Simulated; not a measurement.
**TaBe2 (charge −0.2): single-point calculation**

System: TaBe2 (Fd-3m, 6 atoms in the cell, total charge −0.2).
Method: DFT PBE, scalar-relativistic, plane waves, PAW, no spin polarisation.

The structure derives from a Materials Project entry. Figures and captions count atoms from 1; the log counts them from 0 in places.

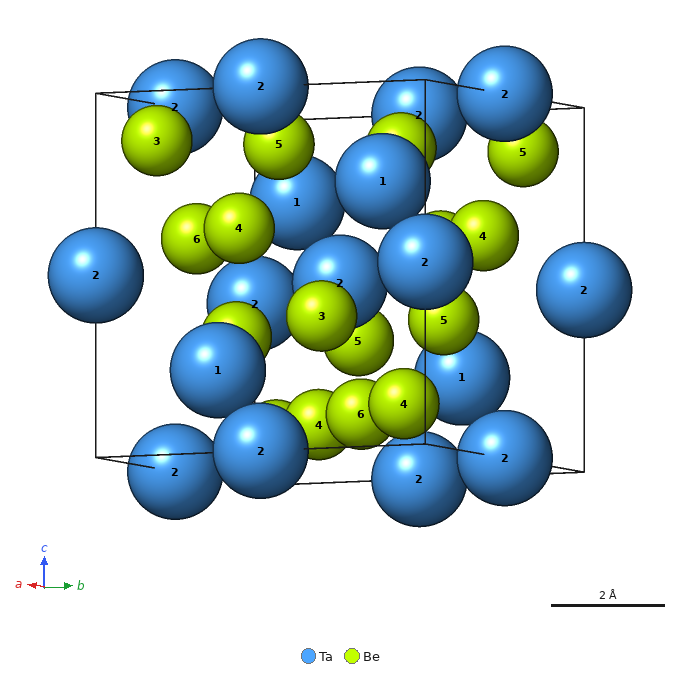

Fig. 1: The input geometry (spheres-only view of the cell 4 times as large as that of the calculation, set on its symmetry axes, seen at an oblique angle; atoms are numbered from 1 in the order of the input).

## Input file
```yaml
crystal:
  lattice:
    - [0.0, 3.2558657342, 3.2558657342]
    - [3.2558657342, 0.0, 3.2558657342]
    - [3.2558657342, 3.2558657342, 0.0]
  atoms:
    - { symbol: Ta, position: [0.75, 0.75, 0.75] }
    - { symbol: Ta, position: [0.5, 0.5, 0.5] }
    - { symbol: Be, position: [0.125, 0.625, 0.125] }
    - { symbol: Be, position: [0.125, 0.125, 0.625] }
    - { symbol: Be, position: [0.625, 0.125, 0.125] }
    - { symbol: Be, position: [0.125, 0.125, 0.125] }
total_charge: -0.2
basis:
  ecutwfc: 420
  fft_grid_basis: typed
kpoints:
  mp_grid: { grid: [10, 10, 10] }
hamiltonian:
  xc: pbe
scf:
  occupations: { method: gaussian, width: 0.05 }
output:
  forces: true
  stress: true
  eigenvalues: true
  bader: true
  write_density: true
  volumetric_format: npy
```

Machine: 2 threads of Arm Neoverse V1, 24 GiB of memory available, shared host.

Run as:
```bash
dft run input.yaml --threads 2 --pin off --max-ram 4096MiB --backend cpu --events-out ev --progress --plain --runs-dir out
```

## Output
```
Engine: dft, aarch64-unknown-linux-gnu
Pseudopotentials: kind: paw
Pseudopotential: Ta, paw, valence charge 13, recommended cutoff 420 eV (normal), Ta.paw
Pseudopotential: Be, paw, valence charge 2, recommended cutoff 420 eV (normal), Be.paw
Functional definition: PBE
  parameter kappa = 0.804
  parameter beta = 0.06672455060314922
  exchange = pbe_x(kappa = kappa, mu = beta*pi^2/3)
  correlation = pbe_c(beta = beta)
Crystal: 6 atoms, lattice volume = 69.029 Å³
Basis set: ecut = 420 eV, 1363 PW (Γ), exchange–correlation on 64×64×64 points (8 copies of the dense FFT grid, shifted against one another)
Bands: 24, of which v1, the nominal top of the filled ones, is band 17 counted from 1 (16 counted from 0)
Symmetry: 48 space group operations
Space group: Fd-3m (ITA 227), of the structure as read, at distance tolerance 4.1e-5 Å
k-points: 47 of 1000
Non-local potential: Ta, projectors of the file, l = 0: 3, l = 1: 2, l = 2: 2, l = 3: 1
Non-local potential: Be, projectors of the file, l = 0: 2, l = 1: 2, l = 2: 1
PAW form: soft (Blöchl's): semilocal exchange-correlation on the pseudo side does not see the compensation charge
PAW one-centre angular grid: Ta, 590 points (default); XC on 64 Gauss nodes
PAW one-centre angular grid: Be, 110 points (default); XC on 64 Gauss nodes
Initial density: superposition of atomic densities (neutral atoms scaled as one to the charged cell's electrons: chi_scale 0, normalization atom), corrected by the library's trained network
Initial wavefunctions: pseudopotential atomic-orbital guess
Functional: x = pbe(κ = 0.804, μ = 0.2195149727645171), c = pbe(β = 0.06672455060314922)
SCF iter   1: F=—  HF=-20234.206747 eV  |F-HF|=—  |Δ(HF+E_count)|=         —  Δρ=1.32e-2  dr2=2.67e-1  ethr=1.77e-3  ⟨swp⟩=6.0  Hψ=5523  notcnv=0
preconditioner: auto → Kerker (q_TF=auto, 2.427 Å⁻¹)  [metal: Δε(μ)=0.026 eV  Ē_g=6.432 eV  σ=0.050 eV  W_gap=0.29  n_scr=14 (ndim 8)  ℏωp=19.1 eV  f_vac=0.000  D(μ)=2.53/eV (n_scr^D=14)]
SCF iter   2: F=—  HF=-20234.151333 eV  |F-HF|=—  |Δ(HF+E_count)|=   5.54e-2  Δρ=6.68e-3  dr2=6.17e-2  ethr=7.82e-4  ⟨swp⟩=1.9  Hψ=1606  notcnv=0  defer=22
preconditioner: auto → none  [insulator: Δε(μ)=0.050 eV  Ē_g=6.381 eV  σ=0.050 eV  W_gap=0.52  n_scr=14 (ndim 8)  ℏωp=19.1 eV  f_vac=0.000  D(μ)=1.97/eV (n_scr^D=14)  ε∞_Penn≈9.9]
SCF iter   3: F=—  HF=-20234.136039 eV  |F-HF|=—  |Δ(HF+E_count)|=   1.53e-2  Δρ=5.84e-4  dr2=1.11e-4  ethr=1.81e-4  ⟨swp⟩=2.3  Hψ=1692  notcnv=0  defer=69
SCF iter   4: F=—  HF=-20234.136077 eV  |F-HF|=—  |Δ(HF+E_count)|=   3.77e-5  Δρ=6.61e-5  dr2=1.05e-6  ethr=3.23e-7  ⟨swp⟩=2.7  Hψ=1795  notcnv=0  defer=69
SCF iter   5: F=—  HF=-20234.136173 eV  |F-HF|=—  |Δ(HF+E_count)|=   9.62e-5  Δρ=9.78e-6  dr2=8.45e-8  ethr=3.07e-9  ⟨swp⟩=2.3  Hψ=1876  notcnv=0  defer=69
SCF iter   6: F=-20234.136173 eV  HF=-20234.136173 eV  |F-HF|=3.56e-9  |Δ(HF+E_count)|=   1.68e-8  Δρ=1.51e-6  dr2=4.23e-9  ethr=2.47e-10  ⟨swp⟩=7.9  Hψ=4556  notcnv=0
SCF 1 converged in 6 iterations: F = -20234.136173 eV  dr2 = 4.23e-9
  greatest PAW one-centre occupation: 0.999 electrons in one spin orbital (limit 2), on the Ta atom at site 1 (counted from 0), in its partial waves of l = 0
SCF converged after 6 iterations
Free energy (F): -20234.136173 eV
Harris-Foulkes:  -20234.136173 eV  (|F-HF|=3.56e-9)
Internal energy: -20234.133695 eV  (E = F + TS)
E sigma→0 (E₀):  -20234.134934 eV
Entropy (-TS):   -0.002477 eV (-0.413 meV/atom)
Fermi energy:    12.799080 eV
--- Per-component energies (eV) ---
  E_band       = -281.717636
  E_kinetic    = 817.810441
  E_local      = -1660.503111  (includes V_loc(G=0)·N_el)
  E_nonlocal   = 47.533886
  E_hartree    = 620.011138
  E_xc         = -517.999702
  E_vxc        = -493.809677  (∫ρ·V_xc dr)
  E_paw        = -17032.280268  (= ΣΔE_a)
  E_vpaw       = -232.769158  (= ΣTr[D̂ρ^β])
  E_aug_tail   = 0.000337  (compensation charges beyond the density's cutoff)
  E_ewald      = -2508.706416
  E_smearing   = -0.002477  (= −TS)
  E_closure    = 0.000000  (closes the sum)
  E_deformation_potential = -4.451626  (in the stress; not in F)
  Σ components = -20234.136173   (vs F -20234.136173, Δ=0.00e0)
--- Forces (eV/Å), atoms counted from 1 ---
  atom   1  Ta     0.00000000     0.00000000     0.00000000
  atom   2  Ta     0.00000000    -0.00000000    -0.00000000
  atom   3  Be    -0.00000000    -0.00000000    -0.00000000
  atom   4  Be    -0.00000000     0.00000000    -0.00000000
  atom   5  Be    -0.00000000    -0.00000000    -0.00000000
  atom   6  Be    -0.00000000     0.00000000     0.00000000
  max |Σ_I F_I| component: 1.85e-17 eV/Å
--- Stress (GPa, compression-positive) ---
       -2.642723       0.000000      -0.000000
       -0.000000      -2.642723      -0.000000
       -0.000000      -0.000000      -2.642723
  P = ⅓ Tr σ = -2.6427 GPa (-26.427 kbar)
--- Band table (eV; the first three rows and the last of 47) ---
  k-point 0: bands = ["-54.1189", "-53.9974", "-20.8614", "-20.8614", "-20.8614", "-20.3988", "-20.3988", "-20.3988", "3.8165", "9.9584", "9.9584", "10.3215", "10.6135", "10.6135", "10.6135", "11.4878", "11.4878", "11.4878", "16.7647", "17.4536", "17.4536", "19.0480", "19.0480", "19.0480"]
  k-point 1: bands = ["-54.1167", "-53.9996", "-20.8672", "-20.8672", "-20.8614", "-20.3999", "-20.3929", "-20.3929", "3.9335", "9.9032", "9.9342", "9.9342", "10.3882", "10.6422", "10.6422", "11.5948", "11.5948", "11.9711", "17.0910", "17.3769", "17.3769", "18.6603", "19.0369", "19.0369"]
  k-point 2: bands = ["-54.1105", "-54.0058", "-20.8817", "-20.8817", "-20.8614", "-20.4027", "-20.3782", "-20.3782", "4.2755", "9.0920", "9.8592", "9.8592", "10.0832", "10.7758", "10.7758", "11.8423", "11.8423", "12.7001", "17.1311", "17.1311", "17.1533", "17.9177", "18.8461", "18.8461"]
  k-point 46: bands = ["-54.0583", "-54.0583", "-20.9717", "-20.9717", "-20.6359", "-20.6359", "-20.2892", "-20.2892", "7.0379", "7.0379", "8.4509", "8.4509", "11.0602", "11.0602", "12.5937", "12.5937", "12.9785", "12.9785", "14.4910", "14.4910", "15.6021", "15.6021", "18.6620", "18.6620"]
--- Bader charges: 6 sites ---
  site symbol  charge [e]  shift [e]
     0     Ta     -0.0146     0.0001
     1     Ta     -0.0146     0.0001
     2     Be     -0.0427     0.0000
     3     Be     -0.0427     0.0000
     4     Be     -0.0427     0.0000
     5     Be     -0.0427     0.0000
  estimated error of the sums over rays = 7.1e-4 e
```

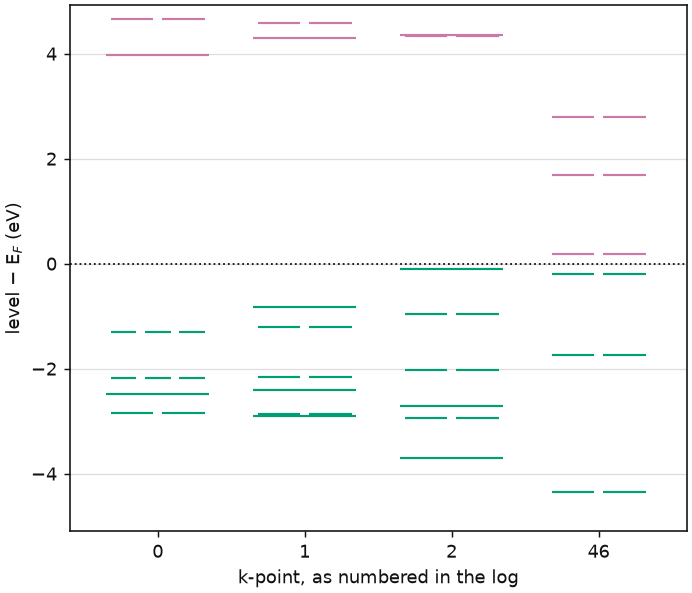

Fig. 2: Kohn–Sham levels near the Fermi level (dotted) at the few k-points that the log prints; levels within 0.02 eV of each other stand side by side. The system is metallic on the full mesh.

## Key numbers

```csv
quantity,value
outcome,converged
space group (tolerance 0.01 Å),Fd-3m (227)
electrons treated,34.200
free energy,−20234.1362 eV
Fermi energy,12.799 eV
gap on the k-point mesh,none (metallic)
pressure,−2.64 GPa
largest force (length of the vector),under 0.001 eV/Å
wall time,30 s (CPU time 59 s)
peak memory,0.37 GiB
```

Spin–orbit coupling is left out, which matters for Ta.
